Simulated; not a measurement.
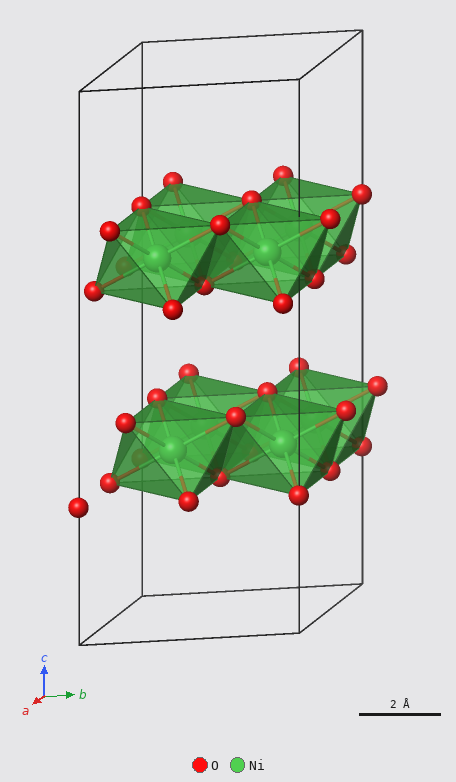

**Figure 1.** The structure as given in the input (polyhedral view of the 2 × 2 repeat of the cell, with the vacuum cut short, seen slightly off an axis; polyhedra are completed across the faces of the cell). An atom can appear more than once, as a periodic image.

**NiO₂: geometry relaxation (part 1 of 3)**

NiO₂ (slab, 6 atoms in the cell), computed with DFT PBE+D3(BJ), scalar-relativistic, plane waves, PAW, no spin polarisation.

The structure derives from an entry of the Crystallography Open Database. The input holds or restrains some coordinates. Forces given for the steps count only the free coordinates. It belongs to a series of runs on one base structure; here: bilayer, upper layer shifted by (0.5, 0).

**Input file**
```yaml
crystal:
  lattice:
    - [2.8111734428, 0.0, 0.0]
    - [-1.4055867214, 2.4345350411, 0.0]
    - [0.0, 0.0, 40.1647313074]
  atoms:
    - { symbol: O, position: [0.9966341221, 0.9932682442, 0.4118335238] }
    - { symbol: Ni, position: [0.329965653, 0.659931306, 0.4353763531] }
    - { symbol: O, position: [0.6632971839, 0.3265943677, 0.4589191824] }
    - { symbol: O, position: [0.4966341221, 0.9932682442, 0.5410808176] }
    - { symbol: Ni, position: [0.829965653, 0.659931306, 0.5646236469] }
    - { symbol: O, position: [0.1632971839, 0.3265943677, 0.5881664762] }
  periodic: [true, true, false]
basis:
  ecutwfc: 420
kpoints:
  mp_grid: { grid: [12, 12, 1] }
  band_path:
    path:
      - [0, 0, 0]
      - [0.5, 0, 0]
      - [0.3333333333333, 0.3333333333333, 0]
      - [0, 0, 0]
    npoints: 8
hamiltonian:
  xc: pbe
  dispersion: d3bj
scf:
  occupations: { method: gaussian, width: 0.02 }
output:
  forces: true
  stress: true
  eigenvalues: true
  write_density: true
  write_potential: true
  elf: true
  volumetric_format: npy
relax:
  adjacent_minimum: "off"
  f_tol: 0.01
  max_steps: 50
  constraints: [{ sites: [0, 3], fix: xy }]
```

Hardware: 4 threads of Arm Neoverse V1, 24 GiB of memory available, shared host.

Launched with:
```bash
dft run input.yaml --threads 4 --pin off --max-ram 10240MiB --backend cpu --events-out ev --progress --plain --runs-dir out
```

**What the program printed**
```
Warning: crystal.symmetry: narrowed to the stabiliser of the relax constraints — unitary ops 4 → 2; lowered at sites 0, 2, 3, 5 (the operations that carried what is held of a site onto what its image site leaves free; the constrained walk keeps no symmetry that its constraints do not admit)
Warning: output.stress: scf.convergence.dr2_threshold = 1e-7 eV (the SCF's general default) is looser than the 6e-10 eV advised for a printed stress (1e-10 eV for each atom of the cell: 6). What an SCF threshold leaves in a stress goes as its square root, and in the free energy as the threshold itself, and one threshold admits the most on a small cell: of the crystals measured, under no hybrid functional and no lock of the moments, on runs that ended without the residual-converged pass, on stresses that held no estimate of that error, the worst erred by over 100 MPa in a component at 1e-7 eV an atom and by under 5 at 1e-10. Every solve of this run answers to scf.convergence.dr2_threshold, and the tensor of one is reported: a single SCF on the reported geometry and on this run's grids (its basis.xc_grid and basis.ecutrho_ratio typed), with scf.convergence.dr2_threshold at 6e-10 eV or tighter, prints it and tightens no other solve. Else set scf.convergence.dr2_threshold to 6e-10 eV or tighter. The threshold is an SCF's pass mark: one that does not reach it within its budget of iterations ends unconverged, or closes short of it on a stop that the run arms, and scf.convergence.dr2_threshold's page says what that costs each kind of run
Engine: dft, aarch64-unknown-linux-gnu
Pseudopotentials: kind: paw
Pseudopotential: O, paw, valence charge 6, recommended cutoff 420 eV (normal), O.paw
Pseudopotential: Ni, paw, valence charge 18, recommended cutoff 420 eV (normal), Ni.paw
Functional definition: PBE
  parameter kappa = 0.804
  parameter beta = 0.06672455060314922
  exchange = pbe_x(kappa = kappa, mu = beta*pi^2/3)
  correlation = pbe_c(beta = beta)
Crystal: 6 atoms, lattice volume = 274.883 Å³
Basis set: ecut = 420 eV, 5439 PW (Γ), exchange–correlation on 40×40×540 points (8 copies of the dense FFT grid, shifted against one another)
Bands: 36, of which v1, the nominal top of the filled ones, is band 30 counted from 1 (29 counted from 0)
Symmetry: 2 space group operations
k-points: 43 of 144 (time reversal used)
Non-local potential: O, projectors of the file, l = 0: 2, l = 1: 2, l = 2: 1
Non-local potential: Ni, projectors of the file, l = 0: 3, l = 1: 2, l = 2: 3, l = 3: 1
PAW form: soft (Blöchl's): semilocal exchange-correlation on the pseudo side does not see the compensation charge
PAW one-centre angular grid: O, 110 points (default); XC on 64 Gauss nodes
PAW one-centre angular grid: Ni, 590 points (default); XC on 64 Gauss nodes
Initial density: superposition of atomic densities (neutral atoms: chi_scale 0, normalization atom), corrected by the library's trained network
Initial wavefunctions: pseudopotential atomic-orbital guess
Functional: x = pbe(κ = 0.804, μ = 0.2195149727645171), c = pbe(β = 0.06672455060314922)
SCF iter   1: F=—  HF=-13944.242709 eV  |F-HF|=—  |Δ(HF+E_count)|=         —  Δρ=5.53e-3  dr2=4.69e-2  ethr=1.77e-3  ⟨swp⟩=13.4  Hψ=9890  notcnv=0
preconditioner: auto → Resta (q_TF=auto, 2.117 Å⁻¹)  ε∞=3.1  [insulator: Δε(μ)=1.256 eV  Ē_g=10.329 eV  σ=0.020 eV  W_gap=1.00  n_scr=26 (ndim 8)  ℏωp=14.9 eV  f_vac=0.771  D(μ)=0.00/eV (n_scr^D=0)  ε∞_Penn≈3.1  vacuum switching on, ρ_ref=7.7e-3 e/Å³]
SCF iter   2: F=—  HF=-13944.252179 eV  |F-HF|=—  |Δ(HF+E_count)|=   9.47e-3  Δρ=8.94e-3  dr2=1.56e-1  ethr=7.82e-5  ⟨swp⟩=3.5  Hψ=4241  notcnv=0  defer=86
SCF iter   3: F=—  HF=-13944.237825 eV  |F-HF|=—  |Δ(HF+E_count)|=   1.44e-2  Δρ=3.63e-3  dr2=2.61e-2  ethr=7.82e-5  ⟨swp⟩=3.5  Hψ=3453  notcnv=0  defer=86
SCF iter   4: F=—  HF=-13944.235107 eV  |F-HF|=—  |Δ(HF+E_count)|=   2.72e-3  Δρ=1.01e-3  dr2=2.00e-3  ethr=4.35e-5  ⟨swp⟩=2.5  Hψ=2051  notcnv=0  defer=86
SCF iter   5: F=—  HF=-13944.235475 eV  |F-HF|=—  |Δ(HF+E_count)|=   3.68e-4  Δρ=7.25e-4  dr2=1.49e-3  ethr=3.33e-6  ⟨swp⟩=3.3  Hψ=3500  notcnv=0  defer=86
SCF iter   6: F=—  HF=-13944.235377 eV  |F-HF|=—  |Δ(HF+E_count)|=   9.89e-5  Δρ=4.72e-4  dr2=4.19e-4  ethr=2.48e-6  ⟨swp⟩=1.1  Hψ=1548  notcnv=0  defer=86
SCF iter   7: F=—  HF=-13944.235325 eV  |F-HF|=—  |Δ(HF+E_count)|=   5.12e-5  Δρ=9.67e-5  dr2=1.42e-5  ethr=6.99e-7  ⟨swp⟩=2.4  Hψ=2212  notcnv=0  defer=86
SCF iter   8: F=—  HF=-13944.235328 eV  |F-HF|=—  |Δ(HF+E_count)|=   3.15e-6  Δρ=3.58e-5  dr2=3.38e-6  ethr=2.37e-8  ⟨swp⟩=3.0  Hψ=3123  notcnv=0  defer=86
SCF iter   9: F=—  HF=-13944.235331 eV  |F-HF|=—  |Δ(HF+E_count)|=   2.11e-6  Δρ=9.69e-5  dr2=1.90e-5  ethr=4.17e-9  ⟨swp⟩=32.4  Hψ=20986  notcnv=0  recentre
iter 10 did not close the SCF: its close was put off until two iterations running show no level that it waits for move by more than its bar (scf_convergence_deferred on its scf_iter line)
SCF iter  10: F=-13944.235329 eV  HF=-13944.235329 eV  |F-HF|=4.00e-8  |Δ(HF+E_count)|=   1.99e-6  Δρ=1.13e-5  dr2=2.15e-7  ethr=4.17e-9  ⟨swp⟩=14.5  Hψ=16265  notcnv=0
SCF iter  11: F=-13944.235329 eV  HF=-13944.235329 eV  |F-HF|=1.76e-8  |Δ(HF+E_count)|=   1.63e-7  Δρ=4.97e-6  dr2=4.41e-8  ethr=3.58e-10  ⟨swp⟩=15.9  Hψ=14893  notcnv=0
SCF 1 converged in 11 iterations: F = -13944.235329 eV  dr2 = 4.41e-8
  greatest PAW one-centre occupation: 1.000 electrons in one spin orbital (limit 2), on the Ni atom at site 4 (counted from 0), in its partial waves of l = 0
relax step   1: F+E_penalty+E_count = -13944.23532869 eV  Δ(F+E_penalty+E_count) = +0.000e0 eV  max|allowed force component| = 3.752e-2 eV/Å  Δτ_max = 0.0000 Å  (11 SCF iters, dr2 threshold 2.50e-6 eV, accepted)
Initial density: handed on by an earlier stage of this run
Initial wavefunctions: those handed on with the density
iter 1 solved again at ethr=1.68e-3 eV; its pass at ethr=3.10e-3 eV (dr2=1.01e0 eV) is discarded
SCF iter   1: F=—  HF=-13943.564271 eV  |F-HF|=—  |Δ(HF+E_count)|=         —  Δρ=4.31e-2  dr2=1.01e0  ethr=1.68e-3  ⟨swp⟩=1.1  Hψ=8171  notcnv=0  defer=41
preconditioner: auto → Resta (q_TF=auto, 2.117 Å⁻¹)  ε∞=3.1  [insulator: Δε(μ)=1.217 eV  Ē_g=10.373 eV  σ=0.020 eV  W_gap=1.00  n_scr=26 (ndim 8)  ℏωp=14.9 eV  f_vac=0.771  D(μ)=0.00/eV (n_scr^D=0)  ε∞_Penn≈3.1  vacuum switching on, ρ_ref=7.8e-3 e/Å³]
SCF iter   2: F=—  HF=-13944.407731 eV  |F-HF|=—  |Δ(HF+E_count)|=   8.43e-1  Δρ=3.87e-2  dr2=4.94e0  ethr=1.68e-3  ⟨swp⟩=3.6  Hψ=2857  notcnv=0  defer=41  recentre
SCF iter   3: F=—  HF=-13943.971345 eV  |F-HF|=—  |Δ(HF+E_count)|=   4.36e-1  Δρ=3.04e-2  dr2=6.30e-1  ethr=1.68e-3  ⟨swp⟩=3.8  Hψ=3566  notcnv=0  defer=82
SCF iter   4: F=—  HF=-13944.148890 eV  |F-HF|=—  |Δ(HF+E_count)|=   1.78e-1  Δρ=1.62e-2  dr2=1.00e-1  ethr=1.05e-3  ⟨swp⟩=2.2  Hψ=1788  notcnv=0  defer=86
SCF iter   5: F=—  HF=-13944.258102 eV  |F-HF|=—  |Δ(HF+E_count)|=   1.09e-1  Δρ=4.29e-3  dr2=4.85e-2  ethr=1.67e-4  ⟨swp⟩=3.2  Hψ=3589  notcnv=0  defer=86
SCF iter   6: F=—  HF=-13944.253579 eV  |F-HF|=—  |Δ(HF+E_count)|=   4.52e-3  Δρ=1.60e-3  dr2=5.45e-3  ethr=8.08e-5  ⟨swp⟩=2.5  Hψ=2005  notcnv=0  defer=86
SCF iter   7: F=—  HF=-13944.253693 eV  |F-HF|=—  |Δ(HF+E_count)|=   1.14e-4  Δρ=9.74e-4  dr2=3.17e-3  ethr=9.08e-6  ⟨swp⟩=3.1  Hψ=3105  notcnv=0  defer=86
SCF iter   8: F=—  HF=-13944.253431 eV  |F-HF|=—  |Δ(HF+E_count)|=   2.62e-4  Δρ=3.37e-4  dr2=2.75e-4  ethr=5.28e-6  ⟨swp⟩=2.2  Hψ=1959  notcnv=0  defer=86
SCF iter   9: F=—  HF=-13944.253435 eV  |F-HF|=—  |Δ(HF+E_count)|=   3.63e-6  Δρ=1.29e-4  dr2=3.84e-5  ethr=4.58e-7  ⟨swp⟩=3.2  Hψ=3057  notcnv=0  defer=86
SCF iter  10: F=—  HF=-13944.253499 eV  |F-HF|=—  |Δ(HF+E_count)|=   6.40e-5  Δρ=6.20e-5  dr2=1.02e-5  ethr=6.40e-8  ⟨swp⟩=3.1  Hψ=2962  notcnv=0  defer=86
SCF iter  11: F=—  HF=-13944.253500 eV  |F-HF|=—  |Δ(HF+E_count)|=   1.51e-6  Δρ=7.51e-5  dr2=3.07e-5  ethr=1.70e-8  ⟨swp⟩=3.3  Hψ=2789  notcnv=0  defer=86  recentre
SCF iter  12: F=—  HF=-13944.253498 eV  |F-HF|=—  |Δ(HF+E_count)|=   2.28e-6  Δρ=7.83e-6  dr2=2.41e-7  ethr=1.70e-8  ⟨swp⟩=2.5  Hψ=2058  notcnv=0  defer=86
SCF iter  13: F=—  HF=-13944.253498 eV  |F-HF|=—  |Δ(HF+E_count)|=   1.86e-7  Δρ=7.78e-6  dr2=1.23e-7  ethr=1.67e-10  ⟨swp⟩=31.3  Hψ=18234  notcnv=0
SCF iter  14: F=—  HF=-13944.253498 eV  |F-HF|=—  |Δ(HF+E_count)|=   3.94e-8  Δρ=1.02e-5  dr2=2.13e-7  ethr=1.67e-10  ⟨swp⟩=13.9  Hψ=13919  notcnv=0
SCF iter  15: F=-13944.253498 eV  HF=-13944.253498 eV  |F-HF|=1.34e-8  |Δ(HF+E_count)|=   1.63e-8  Δρ=2.99e-6  dr2=1.72e-8  ethr=1.67e-10  ⟨swp⟩=12.2  Hψ=13195  notcnv=0
SCF 2 converged in 15 iterations: F = -13944.253498 eV  dr2 = 1.72e-8
  greatest PAW one-centre occupation: 1.000 electrons in one spin orbital (limit 2), on the Ni atom at site 1 (counted from 0), in its partial waves of l = 0
relax step   2: F+E_penalty+E_count = -13944.25349823 eV  Δ(F+E_penalty+E_count) = -1.817e-2 eV  max|allowed force component| = 3.165e-2 eV/Å  Δτ_max = 0.1896 Å  (15 SCF iters, accepted)
iter 1 solved again at ethr=1.78e-3 eV; its pass at ethr=3.10e-3 eV (dr2=1.07e0 eV) is discarded
SCF iter   1: F=—  HF=-13943.522839 eV  |F-HF|=—  |Δ(HF+E_count)|=         —  Δρ=4.39e-2  dr2=1.06e0  ethr=1.78e-3  ⟨swp⟩=1.0  Hψ=8372  notcnv=0  defer=43
preconditioner: auto → Resta (q_TF=auto, 2.117 Å⁻¹)  ε∞=3.0  [insulator: Δε(μ)=1.084 eV  Ē_g=10.393 eV  σ=0.020 eV  W_gap=1.00  n_scr=26 (ndim 8)  ℏωp=14.9 eV  f_vac=0.780  D(μ)=0.00/eV (n_scr^D=0)  ε∞_Penn≈3.0  vacuum switching on, ρ_ref=7.8e-3 e/Å³]
SCF iter   2: F=—  HF=-13944.411244 eV  |F-HF|=—  |Δ(HF+E_count)|=   8.88e-1  Δρ=3.99e-2  dr2=5.31e0  ethr=1.77e-3  ⟨swp⟩=3.6  Hψ=2838  notcnv=0  defer=43  recentre
SCF iter   3: F=—  HF=-13943.944261 eV  |F-HF|=—  |Δ(HF+E_count)|=   4.67e-1  Δρ=3.10e-2  dr2=6.58e-1  ethr=1.77e-3  ⟨swp⟩=3.9  Hψ=3582  notcnv=0  defer=86
SCF iter   4: F=—  HF=-13944.128754 eV  |F-HF|=—  |Δ(HF+E_count)|=   1.84e-1  Δρ=1.67e-2  dr2=1.07e-1  ethr=1.10e-3  ⟨swp⟩=2.3  Hψ=1786  notcnv=0  defer=86
SCF iter   5: F=—  HF=-13944.246477 eV  |F-HF|=—  |Δ(HF+E_count)|=   1.18e-1  Δρ=4.65e-3  dr2=5.85e-2  ethr=1.78e-4  ⟨swp⟩=3.1  Hψ=3533  notcnv=0  defer=86
SCF iter   6: F=—  HF=-13944.241064 eV  |F-HF|=—  |Δ(HF+E_count)|=   5.41e-3  Δρ=1.90e-3  dr2=7.57e-3  ethr=9.75e-5  ⟨swp⟩=2.4  Hψ=1987  notcnv=0  defer=86
SCF iter   7: F=—  HF=-13944.241102 eV  |F-HF|=—  |Δ(HF+E_count)|=   3.82e-5  Δρ=1.16e-3  dr2=2.94e-3  ethr=1.26e-5  ⟨swp⟩=3.1  Hψ=3226  notcnv=0  defer=86
SCF iter   8: F=—  HF=-13944.240836 eV  |F-HF|=—  |Δ(HF+E_count)|=   2.67e-4  Δρ=4.46e-4  dr2=3.85e-4  ethr=4.91e-6  ⟨swp⟩=2.4  Hψ=2162  notcnv=0  defer=86
SCF iter   9: F=—  HF=-13944.240811 eV  |F-HF|=—  |Δ(HF+E_count)|=   2.43e-5  Δρ=7.28e-5  dr2=1.05e-5  ethr=6.41e-7  ⟨swp⟩=2.9  Hψ=2763  notcnv=0  defer=86
SCF iter  10: F=—  HF=-13944.240876 eV  |F-HF|=—  |Δ(HF+E_count)|=   6.46e-5  Δρ=7.10e-5  dr2=1.54e-5  ethr=1.75e-8  ⟨swp⟩=3.1  Hψ=3497  notcnv=0  defer=86
SCF iter  11: F=—  HF=-13944.240878 eV  |F-HF|=—  |Δ(HF+E_count)|=   2.03e-6  Δρ=1.00e-4  dr2=4.15e-5  ethr=1.75e-8  ⟨swp⟩=2.8  Hψ=2646  notcnv=0  defer=86  recentre
SCF iter  12: F=—  HF=-13944.240875 eV  |F-HF|=—  |Δ(HF+E_count)|=   2.95e-6  Δρ=3.05e-5  dr2=3.40e-6  ethr=1.75e-8  ⟨swp⟩=3.1  Hψ=2584  notcnv=0  defer=86
SCF iter  13: F=—  HF=-13944.240875 eV  |F-HF|=—  |Δ(HF+E_count)|=   1.46e-7  Δρ=1.11e-5  dr2=3.10e-7  ethr=5.67e-9  ⟨swp⟩=1.9  Hψ=1992  notcnv=0  defer=86
SCF iter  14: F=-13944.240875 eV  HF=-13944.240875 eV  |F-HF|=5.60e-8  |Δ(HF+E_count)|=   4.72e-8  Δρ=4.76e-6  dr2=6.27e-8  ethr=1.67e-10  ⟨swp⟩=31.7  Hψ=17874  notcnv=0
SCF 3 converged in 14 iterations: F = -13944.240875 eV  dr2 = 6.27e-8
relax step   3: F+E_penalty+E_count = -13944.24087476 eV  Δ(F+E_penalty+E_count) = +1.262e-2 eV  max|allowed force component| = 1.221e-1 eV/Å  Δτ_max = 0.1941 Å  (14 SCF iters, rejected (line search))
iter 1 solved again at ethr=1.01e-3 eV; its pass at ethr=3.10e-3 eV (dr2=6.04e-1 eV) is discarded
SCF iter   1: F=—  HF=-13943.953692 eV  |F-HF|=—  |Δ(HF+E_count)|=         —  Δρ=3.13e-2  dr2=6.01e-1  ethr=1.01e-3  ⟨swp⟩=1.9  Hψ=7829  notcnv=0  defer=69
preconditioner: auto → Resta (q_TF=auto, 2.117 Å⁻¹)  ε∞=3.1  [insulator: Δε(μ)=1.171 eV  Ē_g=10.366 eV  σ=0.020 eV  W_gap=1.00  n_scr=26 (ndim 8)  ℏωp=14.9 eV  f_vac=0.772  D(μ)=0.00/eV (n_scr^D=0)  ε∞_Penn≈3.1  vacuum switching on, ρ_ref=7.8e-3 e/Å³]
SCF iter   2: F=—  HF=-13944.364480 eV  |F-HF|=—  |Δ(HF+E_count)|=   4.11e-1  Δρ=2.88e-2  dr2=2.94e0  ethr=1.00e-3  ⟨swp⟩=3.2  Hψ=2712  notcnv=0  defer=69  recentre
SCF iter   3: F=—  HF=-13944.112689 eV  |F-HF|=—  |Δ(HF+E_count)|=   2.52e-1  Δρ=2.16e-2  dr2=3.09e-1  ethr=1.00e-3  ⟨swp⟩=3.9  Hψ=3589  notcnv=0  defer=74
SCF iter   4: F=—  HF=-13944.184857 eV  |F-HF|=—  |Δ(HF+E_count)|=   7.22e-2  Δρ=1.26e-2  dr2=5.94e-2  ethr=5.14e-4  ⟨swp⟩=2.1  Hψ=1795  notcnv=0  defer=86
SCF iter   5: F=—  HF=-13944.246140 eV  |F-HF|=—  |Δ(HF+E_count)|=   6.13e-2  Δρ=2.00e-3  dr2=9.22e-3  ethr=9.90e-5  ⟨swp⟩=3.3  Hψ=3467  notcnv=0  defer=86
SCF iter   6: F=—  HF=-13944.245436 eV  |F-HF|=—  |Δ(HF+E_count)|=   7.04e-4  Δρ=1.16e-3  dr2=2.65e-3  ethr=1.54e-5  ⟨swp⟩=2.5  Hψ=2540  notcnv=0  defer=86
SCF iter   7: F=—  HF=-13944.246077 eV  |F-HF|=—  |Δ(HF+E_count)|=   6.41e-4  Δρ=1.88e-3  dr2=7.01e-3  ethr=4.41e-6  ⟨swp⟩=3.3  Hψ=3592  notcnv=0  defer=86  recentre
SCF iter   8: F=—  HF=-13944.245262 eV  |F-HF|=—  |Δ(HF+E_count)|=   8.15e-4  Δρ=4.48e-4  dr2=3.99e-4  ethr=4.41e-6  ⟨swp⟩=2.3  Hψ=2508  notcnv=0  defer=86
SCF iter   9: F=—  HF=-13944.245237 eV  |F-HF|=—  |Δ(HF+E_count)|=   2.48e-5  Δρ=2.56e-4  dr2=1.33e-4  ethr=6.65e-7  ⟨swp⟩=2.3  Hψ=2367  notcnv=0  defer=86
SCF iter  10: F=—  HF=-13944.245219 eV  |F-HF|=—  |Δ(HF+E_count)|=   1.81e-5  Δρ=9.27e-5  dr2=1.54e-5  ethr=2.22e-7  ⟨swp⟩=2.3  Hψ=2445  notcnv=0  defer=86
SCF iter  11: F=—  HF=-13944.245284 eV  |F-HF|=—  |Δ(HF+E_count)|=   6.49e-5  Δρ=2.66e-5  dr2=1.42e-6  ethr=2.57e-8  ⟨swp⟩=3.3  Hψ=3040  notcnv=0  defer=86
SCF iter  12: F=—  HF=-13944.245284 eV  |F-HF|=—  |Δ(HF+E_count)|=   2.86e-7  Δρ=3.05e-5  dr2=2.43e-6  ethr=2.37e-9  ⟨swp⟩=3.1  Hψ=3329  notcnv=0  defer=86
SCF iter  13: F=—  HF=-13944.245284 eV  |F-HF|=—  |Δ(HF+E_count)|=   1.07e-8  Δρ=2.73e-5  dr2=3.33e-6  ethr=2.37e-9  ⟨swp⟩=2.9  Hψ=2542  notcnv=0  defer=86
SCF iter  14: F=—  HF=-13944.245284 eV  |F-HF|=—  |Δ(HF+E_count)|=   2.67e-7  Δρ=8.83e-6  dr2=1.01e-7  ethr=2.37e-9  ⟨swp⟩=2.0  Hψ=1930  notcnv=0  defer=86
SCF iter  15: F=—  HF=-13944.245284 eV  |F-HF|=—  |Δ(HF+E_count)|=   4.87e-8  Δρ=6.76e-6  dr2=1.30e-7  ethr=1.67e-10  ⟨swp⟩=28.8  Hψ=17075  notcnv=0
SCF iter  16: F=-13944.245284 eV  HF=-13944.245284 eV  |F-HF|=5.75e-10  |Δ(HF+E_count)|=  6.18e-11  Δρ=1.20e-6  dr2=4.30e-9  ethr=1.67e-10  ⟨swp⟩=12.6  Hψ=13439  notcnv=0
SCF 4 converged in 16 iterations: F = -13944.245284 eV  dr2 = 4.30e-9
relax step   4: F+E_penalty+E_count = -13944.24528421 eV  Δ(F+E_penalty+E_count) = +8.214e-3 eV  max|allowed force component| = 3.908e-1 eV/Å  Δτ_max = 0.0655 Å  (16 SCF iters, rejected (line search))
```

The PBE+D3(BJ) relaxation behind this (6 atoms in its input) took 2.2 min on 4 threads of Arm Neoverse V1. The machine was shared with other jobs. The program was a development build.
